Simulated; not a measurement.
# Preparing CsCdCl3 (Pm-3m) as a host crystal, part 2 of 2

Aim: the runs on the perfect crystal CsCdCl3 (Pm-3m) that a defect calculation needs first.

Plane-wave PAW DFT, PBEsol; relaxation of the host's cell and atoms (the session's first sound run).

So far. Step 3 (Dielectric tensors of the host): The electronic dielectric tensor is isotropic, 3.59. The static dielectric tensor is isotropic, 12.18.

## 4. Defect free supercell relaxed in its symmetry

This step: plane-wave PAW DFT, PBEsol; relaxation of the defect-free supercell in its symmetry.

System of this step: CsCdCl3 (Pm-3m). The cell holds 135 atoms: 27 Cs, 27 Cd and 81 Cl. Cell: a = 15.606 Å, b = 15.606 Å, c = 15.606 Å, α = 90.0°, β = 90.0°, γ = 90.0°.

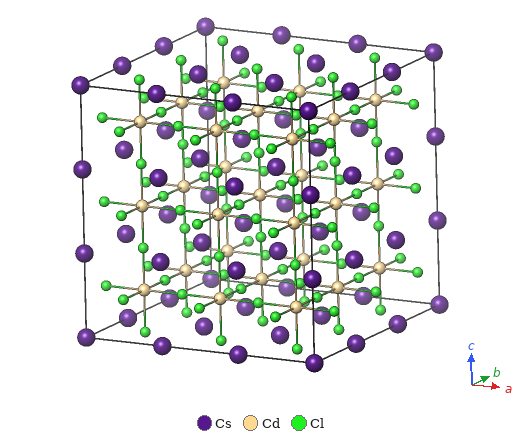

The cell of this step (caesium purple, cadmium orange, chlorine green). Some periodic images of atoms are drawn too.

File pristine.symmetric/input.yaml:

```yaml
crystal:
  lattice:
    - [15.6060348091, 0.0, 0.0]
    - [0.0, 15.6060348091, 0.0]
    - [0.0, 0.0, 15.6060348091]
  atoms:
    - { symbol: Cs, position: [0.0, 0.0, 0.0] }
    - { symbol: Cd, position: [0.1666666667, 0.1666666667, 0.1666666667] }
    - { symbol: Cl, position: [0.0, 0.1666666667, 0.1666666667] }
    - { symbol: Cl, position: [0.1666666667, 0.1666666667, 0.0] }
    - { symbol: Cl, position: [0.1666666667, 0.0, 0.1666666667] }
    - { symbol: Cs, position: [0.0, 0.0, 0.3333333333] }
    - { symbol: Cd, position: [0.1666666667, 0.1666666667, 0.5] }
    - { symbol: Cl, position: [0.0, 0.1666666667, 0.5] }
    - { symbol: Cl, position: [0.1666666667, 0.1666666667, 0.3333333333] }
    - { symbol: Cl, position: [0.1666666667, 0.0, 0.5] }
    - { symbol: Cs, position: [0.0, 0.0, 0.6666666667] }
    - { symbol: Cd, position: [0.1666666667, 0.1666666667, 0.8333333333] }
    - { symbol: Cl, position: [0.0, 0.1666666667, 0.8333333333] }
    - { symbol: Cl, position: [0.1666666667, 0.1666666667, 0.6666666667] }
    - { symbol: Cl, position: [0.1666666667, 0.0, 0.8333333333] }
    - { symbol: Cs, position: [0.0, 0.3333333333, 0.0] }
    - { symbol: Cd, position: [0.1666666667, 0.5, 0.1666666667] }
    - { symbol: Cl, position: [0.0, 0.5, 0.1666666667] }
    - { symbol: Cl, position: [0.1666666667, 0.5, 0.0] }
    - { symbol: Cl, position: [0.1666666667, 0.3333333333, 0.1666666667] }
    - { symbol: Cs, position: [0.0, 0.3333333333, 0.3333333333] }
    - { symbol: Cd, position: [0.1666666667, 0.5, 0.5] }
    - { symbol: Cl, position: [0.0, 0.5, 0.5] }
    - { symbol: Cl, position: [0.1666666667, 0.5, 0.3333333333] }
    - { symbol: Cl, position: [0.1666666667, 0.3333333333, 0.5] }
    - { symbol: Cs, position: [0.0, 0.3333333333, 0.6666666667] }
    - { symbol: Cd, position: [0.1666666667, 0.5, 0.8333333333] }
    - { symbol: Cl, position: [0.0, 0.5, 0.8333333333] }
    - { symbol: Cl, position: [0.1666666667, 0.5, 0.6666666667] }
    - { symbol: Cl, position: [0.1666666667, 0.3333333333, 0.8333333333] }
[... 99 atom lines left out ...]
    - { symbol: Cl, position: [0.8333333333, 0.6666666667, 0.5] }
    - { symbol: Cs, position: [0.6666666667, 0.6666666667, 0.6666666667] }
    - { symbol: Cd, position: [0.8333333333, 0.8333333333, 0.8333333333] }
    - { symbol: Cl, position: [0.6666666667, 0.8333333333, 0.8333333333] }
    - { symbol: Cl, position: [0.8333333333, 0.8333333333, 0.6666666667] }
    - { symbol: Cl, position: [0.8333333333, 0.6666666667, 0.8333333333] }
basis:
  ecutwfc: 420
  xc_grid: 2
hamiltonian:
  xc: pbesol
kpoints:
  mp_grid: { grid: [1, 1, 1] }
scf:
  occupations: { method: fermi_dirac, width: 0.01 }
  max_iter: 100
  lower_state_search: "off"
output:
  forces: true
relax:
  f_tol: 0.015
  max_steps: 60
  escape_saddle: false
checkpoint:
  write: "../pristine.symmetric.run"
  compress: false
  write_wavefunctions: false
  write_every: 100000
```

Started as:

```console
dft run input.yaml --threads 32 --pin off --max-ram 131891MiB --backend cuda --events-out ev --progress --plain --runs-dir out
```

Numbers of over 12 decimals in the logs are rounded to 6 here.

What it wrote:

```text
[...]
device memory: the entry about to start is reckoned to put 9.2 GiB on a device that reports 182.5 GiB free
GPU FFT provider: cuFFT
GPU libraries: cuBLAS 13.8.1, cuFFT 12.4.0, cuSOLVER 12.3.2
GPU matrix products: emulated (plane waves: as basis.precision tells), large ones in fixed point in workspaces of 1.00 GiB
Crystal: 135 atoms, lattice volume = 3800.824 Å³
Basis set: ecut = 420 eV, 74269 PW (Γ), exchange–correlation on 216×216×216 points (8 copies of the dense FFT grid, shifted against one another)
Bands: 810, of which v1, the nominal top of the filled ones, is band 675 counted from 1 (674 counted from 0)
Symmetry: 1296 space group operations
[...]
k-points: 1
[...]
GPU buffer pool allocated for 1259712 grid points (all kernels)
GPU transforms: local potential and band sums: pruned to the plane-wave sphere, on 108×108×108
[...]
SCF iter   1: F=—  HF=-457912.960424 eV  |Δ(HF+E_count)|=         —  Δρ=4.49e-3  dr2=9.66e-1  Hψ=3263
[...]
SCF iter   8: F=-457912.680753 eV  HF=-457912.680753 eV  |Δ(HF+E_count)|=   1.44e-7  Δρ=3.30e-7  dr2=4.90e-9  Hψ=2236
SCF 1 converged in 8 iterations: F = -457912.680753 eV  dr2 = 4.90e-9
[...]
relax step   1: F+E_penalty+E_count = -457912.68075326 eV  Δ(F+E_penalty+E_count) = +0.000e0 eV  max|allowed force component| = 3.363e-25 eV/Å  Δτ_max = 0.0000 Å  (8 SCF iters, accepted)
SCF converged after 8 iterations
Free energy (F): -457912.680753 eV
[...]
Internal energy: -457912.680753 eV  (E = F + TS)
E sigma→0 (E₀):  -457912.680753 eV
Fermi energy:    4.569257 eV
[...]
--- Relaxed structure (1 steps of the walk, 1 accepted, 0 SCFs on fresh bases) ---
[...]
atoms:
    - { symbol: Cs, position: [0.0, 0.0, 0.0] }
    - { symbol: Cd, position: [0.166667, 0.166667, 0.166667] }
    - { symbol: Cl, position: [0.0, 0.166667, 0.166667] }
    - { symbol: Cl, position: [0.166667, 0.166667, 0.0] }
    - { symbol: Cl, position: [0.166667, 0.0, 0.166667] }
    - { symbol: Cs, position: [0.0, 0.0, 0.333333] }
  [... 129 more lines of this table ...]
```

It took 2.5 s on 1 × NVIDIA GB200 with 32 threads of Arm Neoverse V2, shared host; peak memory 1.8 GiB.

The forces vanish from the start, and no atom moves.

## 5. Defect free supercell relaxed from displaced atoms

This step: plane-wave PAW DFT, PBEsol; relaxation of the defect-free supercell from random displacements, a test of the host's stability.

pristine.rattled/input.yaml, as its differences from pristine.symmetric/input.yaml of step 4:

```diff
@@ -58,6 +58,6 @@
   f_tol: 0.015
-  max_steps: 60
-  escape_saddle: false
+  max_steps: 120
+  random_displacement: { amplitude: 0.06, seed: 7136 }
 checkpoint:
-  write: "../pristine.symmetric.run"
+  write: "../pristine.rattled.run"
   compress: false
```

What it wrote:

```text
[...]
GPU FFT provider: cuFFT
GPU libraries: cuBLAS 13.8.1, cuFFT 12.4.0, cuSOLVER 12.3.2
[...]
Crystal: 135 atoms, lattice volume = 3800.824 Å³
Basis set: ecut = 420 eV, 74269 PW (Γ), exchange–correlation on 216×216×216 points (8 copies of the dense FFT grid, shifted against one another)
Bands: 810, of which v1, the nominal top of the filled ones, is band 675 counted from 1 (674 counted from 0)
Symmetry: 1 space group operations
k-points: 1
[...]
GPU buffer pool allocated for 1259712 grid points (all kernels)
[...]
SCF iter   1: F=—  HF=-457912.205599 eV  |Δ(HF+E_count)|=         —  Δρ=4.40e-3  dr2=9.40e-1  Hψ=3002
[...]
SCF iter   6: F=-457911.957905 eV  HF=-457911.957902 eV  |Δ(HF+E_count)|=   6.68e-5  Δρ=8.80e-6  dr2=3.96e-6  Hψ=2619
SCF 1 converged in 6 iterations: F = -457911.957905 eV  dr2 = 3.96e-6
[...]
relax step   1: F+E_penalty+E_count = -457911.95790492 eV  Δ(F+E_penalty+E_count) = +0.000e0 eV  max|allowed force component| = 6.128e-1 eV/Å  Δτ_max = 0.0000 Å  (6 SCF iters, dr2 threshold 5.63e-6 eV, accepted)
[...]
relax step   2: F+E_penalty+E_count = -457912.54436269 eV  Δ(F+E_penalty+E_count) = -5.865e-1 eV  max|allowed force component| = 1.744e-1 eV/Å  Δτ_max = 0.1055 Å  (6 SCF iters, dr2 threshold 2.35e-5 eV, accepted)
relax step   3: F+E_penalty+E_count = -457912.67919473 eV  Δ(F+E_penalty+E_count) = -1.348e-1 eV  max|allowed force component| = 1.288e-2 eV/Å  Δτ_max = 0.0901 Å  (7 SCF iters, dr2 threshold 1.90e-6 eV, accepted)
[...]
SCF iter   3: F=-457912.679195 eV  HF=-457912.679195 eV  |Δ(HF+E_count)|=   6.04e-8  Δρ=6.77e-7  dr2=2.50e-8  Hψ=2108
SCF 4 converged in 3 iterations: F = -457912.679195 eV  dr2 = 2.50e-8
relax step   4: F+E_penalty+E_count = -457912.67919483 eV  Δ(F+E_penalty+E_count) = -9.435e-8 eV  max|allowed force component| = 1.288e-2 eV/Å  Δτ_max = 0.0000 Å  (3 SCF iters, accepted)
SCF converged after 3 iterations
Free energy (F): -457912.679195 eV
[...]
Internal energy: -457912.679195 eV  (E = F + TS)
E sigma→0 (E₀):  -457912.679195 eV
Fermi energy:    4.569378 eV
[...]
--- Forces (eV/Å), atoms counted from 1 ---
  atom   1  Cs     0.00059730    -0.00166679     0.00004120
  atom   2  Cd     0.00228752    -0.00317542     0.00393360
  atom   3  Cl     0.00099600     0.00003173     0.00427850
  atom   4  Cl    -0.00331721     0.00316864     0.00355866
  atom   5  Cl     0.00156567    -0.00294917     0.00175223
  atom   6  Cs     0.00183037    -0.00224322    -0.00148808
  [... 129 more lines of this table ...]
  max |Σ_I F_I| component: 6.45e-5 eV/Å
--- Relaxed structure (4 steps of the walk, 4 accepted, 0 SCFs on fresh bases) ---
  F+E_penalty+E_count = -457912.67919483 eV   max|allowed force component| = 1.288e-2 eV/Å
  atoms:
    - { symbol: Cs, position: [0.000288, 6.339630991241588e-5, -0.000202] }
    - { symbol: Cd, position: [0.166890, 0.166759, 0.166354] }
    - { symbol: Cl, position: [0.000320, 0.166751, 0.165989] }
    - { symbol: Cl, position: [0.167582, 0.166466, -0.000315] }
    - { symbol: Cl, position: [0.166488, 6.864161514260671e-6, 0.166217] }
    - { symbol: Cs, position: [0.000147, 6.730848236605875e-6, 0.333307] }
  [... 129 more lines of this table ...]
```

Elapsed: 5.4 s, on 1 × NVIDIA GB200 with 32 threads; peak memory 1.8 GiB.

Relaxation path:

| step | energy less that of the first step (eV) | largest force component (eV/Å) |
| --- | --- | --- |
| 1 | 0.0000 | 0.6128 |
| 2 | -0.5865 | 0.1744 |
| 3 | -0.7213 | 0.0129 |
| 4 | -0.7213 | 0.0129 |

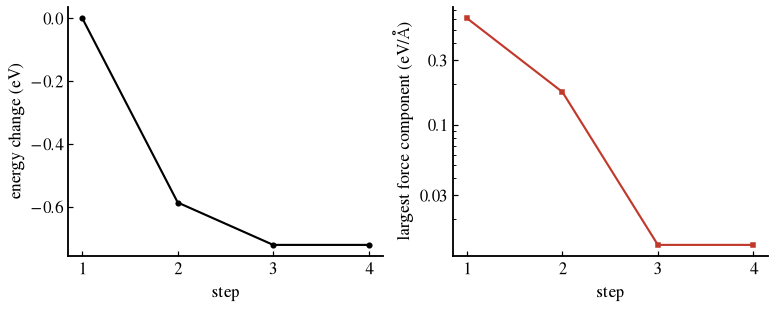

Energy and largest force along the relaxation.

The atoms that moved most (Å, from the sites as typed, ahead of the random displacement, the mean shift of all atoms taken out):

| atom | dx | dy | dz | length |
| --- | --- | --- | --- | --- |
| Cl30 | 0.015 | 0.001 | 0.002 | 0.016 |
| Cl28 | 0.005 | -0.013 | 0.001 | 0.014 |
| Cl69 | -0.003 | -0.012 | 0.003 | 0.013 |
| Cl135 | 0.011 | -0.005 | -0.002 | 0.013 |
| Cl73 | 0.001 | 0.011 | -0.003 | 0.012 |
| Cl58 | 0.005 | -0.008 | -0.007 | 0.012 |
| Cl109 | 0.009 | -0.006 | -0.002 | 0.011 |
| Cl38 | -0.006 | -0.002 | 0.009 | 0.011 |

The relaxation ends 5.3 meV an atom lower than the displaced start, with a largest force component of 0.013 eV/Å.

## 6. Summary of results

```json
{
 "primitive cell vectors, lengths": "5.202, 5.202, 5.202 Å",
 "electronic dielectric constant": "3.59",
 "static dielectric constant": "12.18",
 "gap on the k-mesh of the response run (PBEsol)": "1.85 eV",
 "supercell relaxed in its symmetry less the displaced and relaxed one": "-0.002 eV"
}
```

**Reading.** Step 5: The energy fell by 0.721 eV from the randomly displaced start; against the sites as typed, Cl30 ends farthest off, by 0.02 Å, once the mean shift is taken out. The displaced cell ends within 0.01 eV of the symmetric one relaxed in its symmetry, so no lower structure shows in this supercell. The k-mesh can miss the band edges, so this gap is an upper bound at this level. All at zero temperature.

[Logs are printed without paths, hosts, clocks, repeated set-up lines and the standing remarks that a program may print on its own settings, such as how far it seeks lower states.]

[Hosts, paths, dates, database ids (printed as entryN), source tags and the programs' standing remarks are cut or masked in the printed files.]

[Runs of the host that timed out are not shown.]

[For some hosts the program warned that the k-mesh of the response run may be too coarse for force constants and the static dielectric constant; such warnings are not always shown.]

[The program warned that the k-mesh of a response run behind this text may be too coarse: force constants, and the static dielectric constant and all else formed from them, are not shown converged.]
